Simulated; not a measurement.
# VO₂ monolayer: density of states by spin

VO₂ monolayer, with a = 2.943 Å in the plane. Calculated with the PBEsol+U functional (a plane-wave cutoff of 420 eV and 10 × 10 × 1 k-points). An effective U acts on V d (3.25 eV). Moments: V 0.8 μB, on a single atom of the cell; whether another order lies lower isn't shown here. The curves are smoothed (Gaussian, σ = 0.2 eV).

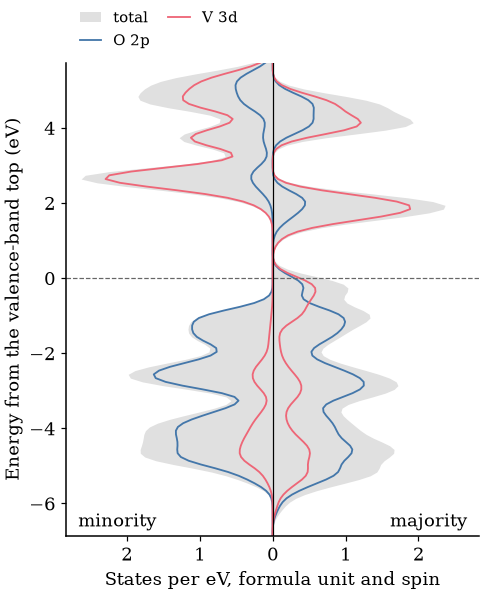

The net spin moment, the surplus of filled majority states, is 1.00 μB per formula unit. The gap is 1.0 eV wide, both spins counted. Averaged over filled and empty states, the V 3d states of the two spins are centred at 0.1 and 1.8 eV, an exchange splitting of 1.7 eV, to which U adds.

The run (SCF, states at listed k-points, fields at the nuclei and DOS, PBEsol+U, spin-polarised, VO2, 3 atoms, k-mesh 10×10×1, cutoff 420 eV) took 12 s on 4 threads of AMD EPYC 9R14 (Zen 4), shared host.
